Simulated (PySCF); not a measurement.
# C3H7N: NMR shifts and spin-spin couplings

Aim: predict the NMR shifts and spin-spin couplings of C3H7N (`NC1CC1`).

Computed with PySCF 2.14.0, with density-fitted response routines of our own, on a single molecule in the gas phase. Atoms count from 0, in the outputs and in this text.

**The experiment to reproduce.**

Pretsch, Buehlmann, Badertscher, Structure Determination of Organic Compounds, 4th ed. (2009) reports, for a solution: ¹³C shift of C1 against TMS 24 ppm; ¹³C shift of C2, C3 against TMS 7.4 ppm; ¹H shift of H6 against TMS 2.23 ppm.

The runs below are set against these values where they give the same quantity.

### Step 1. Starting geometry

11 atoms, charge 0, multiplicity 1; geometry from: GFN2-xTB.

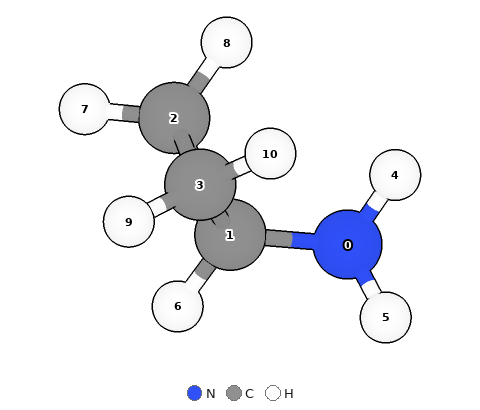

As it starts; nitrogen blue, carbon grey, hydrogen white, atoms numbered; sticks join atoms by distance.

### Step 2. NMR shieldings: PBE0/pcSseg-1

Job settings and geometry (Å):

```
{"job": {"kind": "nmr", "xc": "PBE0", "basis": "pcSseg-1"}, "charge": 0, "multiplicity": 1}
N      1.485333     0.519871     0.388394
C      0.243324     0.464801    -0.323127
C     -1.035833     0.273726     0.424493
C     -0.543407    -0.810278    -0.495086
H      1.463918    -0.101023     1.190293
H      2.255461     0.238370    -0.210091
H      0.239284     1.163178    -1.152482
H     -1.899046     0.849236     0.128715
H     -0.978125     0.097095     1.488148
H     -1.068963    -0.979909    -1.422124
H     -0.156523    -1.712396    -0.043097
```

With the program's defaults for keys left out, this is: GIAO PBE0/pcSseg-1 NMR shielding, non-relativistic, gas phase.

Output:

```text
coarse grid: 8664 points
cycle   1  E = -172.9538775520  dE =  4.967e-01  |g| = 3.828e-01  |ddm| = 2.785e+00
cycle   2  E = -172.9487793144  dE =  5.098e-03  |g| = 4.283e-01  |ddm| = 6.800e-01
cycle   3  E = -172.9908767303  dE = -4.210e-02  |g| = 3.128e-02  |ddm| = 3.546e-01
cycle   4  E = -172.9910286304  dE = -1.519e-04  |g| = 1.424e-02  |ddm| = 3.661e-02
cycle   5  E = -172.9910692567  dE = -4.063e-05  |g| = 4.994e-03  |ddm| = 1.523e-02
cycle   6  E = -172.9910748653  dE = -5.609e-06  |g| = 4.965e-04  |ddm| = 4.474e-03
final grid: 82224 points
cycle   7  E = -173.0127255607  dE = -2.702e-05  |g| = 7.489e-03  |ddm| = 2.371e-02
cycle   8  E = -173.0127206884  dE =  4.872e-06  |g| = 8.859e-03  |ddm| = 1.358e-02
cycle   9  E = -173.0127394794  dE = -1.879e-05  |g| = 3.019e-04  |ddm| = 7.309e-03
cycle  10  E = -173.0127394925  dE = -1.316e-08  |g| = 1.860e-04  |ddm| = 4.021e-04
cycle  11  E = -173.0127395006  dE = -8.044e-09  |g| = 2.923e-05  |ddm| = 1.723e-04
cycle  12  E = -173.0127395008  dE = -1.714e-10  |g| = 8.825e-06  |ddm| = 2.954e-05
converged SCF energy = -173.0127395008

GIAO shielding tensors (ppm)
atom      isotropic    diamagn.    paramagn.     s11        s22        s33       span
  0 N      220.508     314.245     -93.737    175.147    232.541    253.837     78.690
  1 C      156.979     246.281     -89.302    117.333    143.083    210.521     93.188
  2 C      179.578     250.762     -71.184    150.627    174.437    213.670     63.043
  3 C      175.661     252.144     -76.483    139.111    172.545    215.327     76.216
  4 H       32.076      32.057       0.019     24.940     30.701     40.587     15.647
  5 H       30.679      30.839      -0.160     23.524     28.002     40.512     16.988
  6 H       29.522      30.350      -0.828     22.894     27.932     37.740     14.846
  7 H       31.118      30.345       0.773     25.401     26.892     41.063     15.662
  8 H       31.527      31.091       0.436     26.284     28.932     39.364     13.081
  9 H       31.325      30.983       0.343     25.591     27.284     41.101     15.509
 10 H       31.965      31.588       0.378     26.547     29.530     39.819     13.272
```

It took 13 s on 1 thread, shared host.

Shifts follow as δ = σ(reference) − σ, with reference shieldings (ppm) from runs at the same level and on the same kind of geometry: ¹H TMS 31.72, ¹³C TMS 186.9, ¹⁵N NH3 267.7. The references are single molecules in the gas phase, so shifts against H2O, NH3, PH3, H3PO4 or CFCl3 are not on the usual liquid scales and can be off by tens of ppm. Atoms listed in one row are averaged.

| atoms | environment | σ (ppm) | δ (ppm) | δ scaled to CDCl3 | measured |
| --- | --- | --- | --- | --- | --- |
| C1 | three-membered-ring carbon | 157.0 | 29.9 | 27.3 | 24.0 |
| C2, C3 | three-membered-ring carbon | 177.6 | 9.3 | 7.2 | 7.4 |
| H6 | hydrogen on a three-membered-ring carbon | 29.52 | 2.20 | 2.17 | 2.23 |
| H7, H9 | hydrogen on a three-membered-ring carbon | 31.22 | 0.50 | 0.57 | – |
| H4, H5 | hydrogen on an amine nitrogen | 31.38 | 0.34 | – | – |
| H8, H10 | hydrogen on a three-membered-ring carbon | 31.75 | -0.03 | 0.08 | – |
| N0 | amine nitrogen | 220.5 | 47.2 | – | – |

The scaled column applies a straight-line fit of computed shieldings to shifts measured in CDCl3 (root-mean-square error 0.16 ppm for H, 1.9 ppm for C).

Measured values: solution, not stated per compound (mostly CDCl3 or CCl4); Pretsch, Buehlmann, Badertscher, Structure Determination of Organic Compounds, 4th ed. (2009), against TMS.

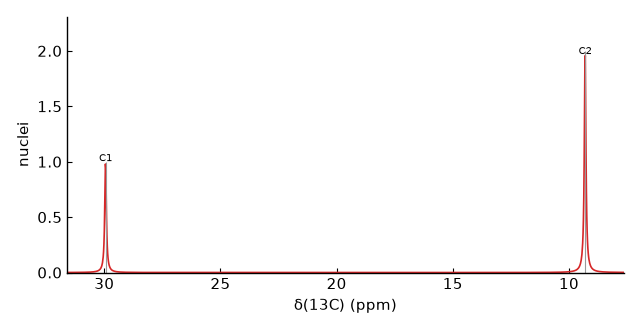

¹³C lines at the computed shifts, without couplings. Lines are broadened to a width of 0.08 ppm (Lorentzian).

Charges from the same density, by scheme (e):

| atoms | Mulliken | IAO | Hirshfeld | ESP fit |
| --- | --- | --- | --- | --- |
| N0 | -0.40 | -0.56 | -0.24 | -0.99 |
| C1 | -0.11 | -0.02 | 0.00 | 0.21 |
| C2, C3 | -0.22 | -0.32 | -0.10 | -0.35 |

ESP fit charges:

| atom | value (e) |
| --- | --- |
| N0 | -0.99 |
| C1 | 0.21 |
| C2 | -0.23 |
| C3 | -0.47 |
| H4 | 0.41 |
| H5 | 0.38 |
| H6 | 0.12 |
| H7 | 0.11 |
| H8 | 0.14 |
| H9 | 0.16 |
| H10 | 0.16 |

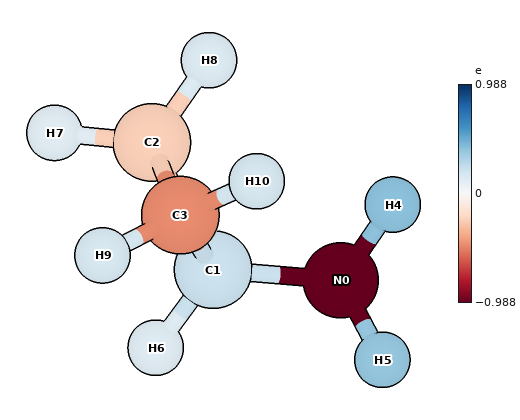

ESP fit charges, as colours on the atoms.

Mayer bond orders: N0–C1 1.05, C1–C2 0.96, C2–C3 0.95, C3–C1 0.94.

Ring of atoms C1, C2, C3: NICS(0) -41.4, NICS(1) -8.4, NICS(1)zz -21.1 ppm (means of both faces).

In rings of three or four atoms NICS is ruled by the nearby σ bonds, so it says little on aromaticity.

### Step 3. Spin-spin couplings: B3LYP/pcJ-1

Same as in step 2 but for these lines:

```diff
@@ -1,2 +1,2 @@
-{"job": {"kind": "nmr", "xc": "PBE0", "basis": "pcSseg-1"}, "charge": 0, "multiplicity": 1}
+{"job": {"kind": "j", "xc": "B3LYP", "basis": "pcJ-1"}, "charge": 0, "multiplicity": 1}
 N      1.485333     0.519871     0.388394
```

Method: B3LYP/pcJ-1 indirect spin-spin coupling, non-relativistic, gas phase.

Output:

```text
coarse grid: 8664 points
cycle   1  E = -173.1758342971  dE =  4.463e-01  |g| = 4.478e-01  |ddm| = 2.487e+00
cycle   2  E = -173.1547067917  dE =  2.113e-02  |g| = 5.530e-01  |ddm| = 8.368e-01
cycle   3  E = -173.2246263773  dE = -6.992e-02  |g| = 3.968e-02  |ddm| = 4.650e-01
cycle   4  E = -173.2248194488  dE = -1.931e-04  |g| = 2.235e-02  |ddm| = 4.815e-02
cycle   5  E = -173.2249207906  dE = -1.013e-04  |g| = 6.711e-03  |ddm| = 2.151e-02
cycle   6  E = -173.2249305635  dE = -9.773e-06  |g| = 7.130e-04  |ddm| = 6.015e-03
final grid: 82224 points
cycle   7  E = -173.2561238536  dE = -7.426e-05  |g| = 5.939e-03  |ddm| = 1.919e-02
cycle   8  E = -173.2561190909  dE =  4.763e-06  |g| = 7.449e-03  |ddm| = 1.078e-02
cycle   9  E = -173.2561323765  dE = -1.329e-05  |g| = 2.549e-04  |ddm| = 6.095e-03
cycle  10  E = -173.2561323780  dE = -1.555e-09  |g| = 2.221e-04  |ddm| = 3.716e-04
cycle  11  E = -173.2561323891  dE = -1.108e-08  |g| = 3.437e-05  |ddm| = 1.887e-04
cycle  12  E = -173.2561323893  dE = -2.357e-10  |g| = 8.161e-06  |ddm| = 3.097e-05
converged SCF energy = -173.2561323893

Indirect spin-spin couplings (Hz)
  i      j    bonds     total        FC       PSO       DSO        SD
  0 N    1 C    1     -5.547    -5.204     0.297    -0.084    -0.556
  0 N    2 C    2     -1.738    -1.851     0.070     0.016     0.027
  0 N    3 C    2      0.984     0.712     0.205     0.023     0.045
  0 N    4 H    1    -67.615   -64.196    -2.927    -0.266    -0.226
  0 N    5 H    1    -67.102   -63.803    -2.844    -0.246    -0.209
  0 N    6 H    2     -6.786    -6.726    -0.170     0.110    -0.000
  0 N    7 H    3     -2.569    -2.599    -0.152     0.190    -0.008
  0 N    8 H    3     -2.287    -2.248    -0.088     0.009     0.040
  0 N    9 H    3      0.406     0.359    -0.138     0.203    -0.018
  0 N   10 H    3     -2.201    -2.247    -0.034     0.038     0.042
  1 C    2 C    1     19.825    20.798    -1.179     0.206         -
  1 C    3 C    1     13.035    13.924    -1.093     0.204         -
  1 C    4 H    2     -4.107    -4.190     0.432    -0.348         -
  1 C    5 H    2     -2.177    -2.101     0.274    -0.350         -
  1 C    6 H    1    176.450   175.157     0.224     1.069         -
  1 C    7 H    2     -1.264    -1.325     0.357    -0.295         -
  1 C    8 H    2     -3.298    -3.366     0.359    -0.290         -
  1 C    9 H    2     -0.768    -0.857     0.382    -0.293         -
  1 C   10 H    2     -2.553    -2.643     0.376    -0.285         -
  2 C    3 C    1     12.898    12.985    -0.255     0.167         -
  2 C    4 H    3      2.219     2.218    -0.014     0.015         -
  2 C    5 H    3     10.395    10.446     0.570    -0.621         -
  2 C    6 H    2     -1.401    -1.401     0.338    -0.338         -
  2 C    7 H    1    166.378   164.780     0.805     0.793         -
  2 C    8 H    1    163.337   161.675     0.832     0.829         -
  2 C    9 H    2     -2.482    -2.700     0.601    -0.383         -
  2 C   10 H    2     -1.799    -1.978     0.536    -0.357         -
  3 C    4 H    3      1.516     1.523     0.032    -0.039         -
  3 C    5 H    3      0.550     0.616     0.188    -0.254         -
  3 C    6 H    2      2.285     2.291     0.322    -0.328         -
  3 C    7 H    2     -2.675    -2.902     0.613    -0.386         -
  3 C    8 H    2     -1.966    -2.134     0.532    -0.363         -
  3 C    9 H    1    163.085   161.423     0.875     0.786         -
  3 C   10 H    1    164.225   162.530     0.876     0.820         -
  4 H    5 H    2     -8.390    -9.109     5.229    -4.511         -
  4 H    6 H    3     14.992    15.109     3.694    -3.811         -
  4 H    7 H    4     -0.319    -0.214     1.758    -1.863         -
  4 H    8 H    4     -0.327    -0.407    -1.481     1.561         -
  4 H    9 H    4     -0.492    -0.356     1.794    -1.930         -
  4 H   10 H    4     -0.324    -0.319    -1.177     1.173         -
  5 H    6 H    3      1.703     1.862     0.772    -0.930         -
  5 H    7 H    4      1.268     1.380     2.137    -2.249         -
  5 H    8 H    4     -0.769    -0.649     1.999    -2.119         -
  5 H    9 H    4     -0.463    -0.322     1.178    -1.319         -
  5 H   10 H    4     -0.217    -0.040     0.286    -0.463         -
  6 H    7 H    3      9.199     9.278     0.284    -0.364         -
  6 H    8 H    3      4.479     4.571     2.787    -2.879         -
  6 H    9 H    3      6.830     6.897     0.302    -0.369         -
  6 H   10 H    3      4.220     4.304     2.765    -2.849         -
  7 H    8 H    2     -7.208    -7.385     3.223    -3.046         -
  7 H    9 H    3     11.104    11.152     0.492    -0.540         -
  7 H   10 H    3      6.850     6.883     2.819    -2.852         -
  8 H    9 H    3      6.840     6.880     2.811    -2.851         -
  8 H   10 H    3     11.492    11.531     0.337    -0.376         -
  9 H   10 H    2     -6.532    -6.731     3.257    -3.058         -
```

Run time: 21 s. Hardware: 1 thread, shared host.

A choice of the couplings up to four bonds, sorted by the number of bonds, with means over like pairs; isotopes 13C, 1H, 15N:

| pair | bonds | J (Hz) | Fermi contact (Hz) | dihedral (°) | measured size |
| --- | --- | --- | --- | --- | --- |
| C1–H6 | 1 | 176.4 | 175.2 | – | – |
| C2–H7 | 1 | 164.7 | 163.1 | – | – |
| C2–H8 | 1 | 163.8 | 162.1 | – | – |
| N0–H4 | 1 | -67.4 | -64.0 | – | – |
| C1–C2 | 1 | 16.4 | 17.4 | – | – |
| C2–C3 | 1 | 12.9 | 13.0 | – | – |
| N0–C1 | 1 | -5.5 | -5.2 | – | – |
| H4–H5 | 2 | -8.4 | -9.1 | – | – |
| H7–H8 | 2 | -6.9 | -7.1 | – | 4.3 |
| N0–H6 | 2 | -6.8 | -6.7 | – | – |
| C1–H4 | 2 | -3.1 | -3.1 | – | – |
| C1–H8 | 2 | -2.9 | -3.0 | – | – |
| C2–H9 | 2 | -2.6 | -2.8 | – | – |
| C2–H10 | 2 | -1.9 | -2.1 | – | – |
| C1–H7 | 2 | -1.0 | -1.1 | – | – |
| H8–H10 | 3 | 11.5 | 11.5 | 0 | – |
| H7–H9 | 3 | 11.1 | 11.2 | 0 | – |
| H4–H6 | 3 | 8.3 | 8.5 | – | – |
| H6–H7 | 3 | 8.0 | 8.1 | -1 | 6.6 |
| H7–H10 | 3 | 6.8 | 6.9 | -143 | – |
| H6–H8 | 3 | 4.3 | 4.4 | -145 | 3.6 |
| C2–H4 | 3 | 3.7 | 3.7 | – | – |
| N0–H8 | 3 | -2.2 | -2.2 | -5 | – |
| N0–H7 | 3 | -1.1 | -1.1 | 139 | – |

Measured values: solution (compiled); Pretsch, Buehlmann, Badertscher, Structure Determination of Organic Compounds, 4th ed., Springer 2009.

The spin-dipole term was solved for some atoms only; pairs without it lack that part.

Quadrupole couplings from the field gradients of the same density:

| atom | isotope | eQq/h (MHz) | η |
| --- | --- | --- | --- |
| N0 | 14N | -5.722 | 0.11 |

Joined with the shifts from before (PBE0/pcSseg-1, scaled to CDCl3 for protons on carbon, raw for the others), the couplings predict the line list below for 600 MHz. H–H couplings in it are scaled by factors fitted to measured ones, so they differ from the table.

¹H NMR δ 2.17 (tt, J = 7.3, 4.0 Hz, 1H), 0.57 (m, 2H), 0.34 (br s, 2H), 0.08 (m, 2H).

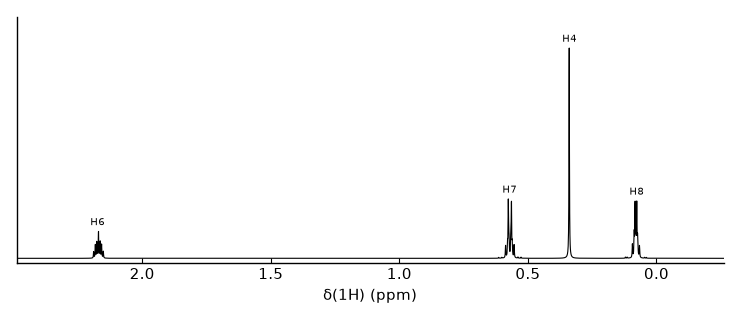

Simulated proton spectrum at 600 MHz, by exact diagonalisation of each spin system; lines 1.2 Hz wide, exchangeable protons uncoupled.

### Step 4. Results

| quantity | value |
| --- | --- |
| ¹³C shifts against TMS (PBE0/pcSseg-1, means over atoms taken as alike) | 29.9, 9.3 ppm |
| ¹H shifts against TMS (PBE0/pcSseg-1, means over atoms taken as alike) | 2.20, 0.50, 0.34, -0.03 ppm |
| ¹⁵N shifts against NH3 (PBE0/pcSseg-1) | 47.2 ppm |
| measured, and computed on the same scale | C1 δ 24.0, 29.9; C2 δ 7.4, 9.3; H6 δ 2.23, 2.20 ppm |
| largest coupling of the table (B3LYP/pcJ-1) | ¹J(C,H) C1–H6, 176.4 Hz |

In words: At PBE0/pcSseg-1: The widest tensor belongs to C1: span 93 ppm, with a paramagnetic part of -89 ppm. 2 measured ¹³C shifts can be compared: mean absolute error 3.9 ppm, mean signed error +3.9 ppm. The one measured ¹H shift is missed by -0.03 ppm (computed less measured, unscaled). Vibration, temperature and solvent are missing from the calculation, and it holds one conformer, so part of the miss against the measured shifts is not the functional's. Of the pairs tabulated at B3LYP/pcJ-1, C1–H6 couples most strongly (176.4 Hz; Fermi contact 175.2 Hz). Couplings across rotatable bonds belong to this one conformer; where others are populated, the observed values are averages. The 3 measured couplings differ from the computed sizes by 1.6 Hz on average; vibrational averaging and surroundings are not included.
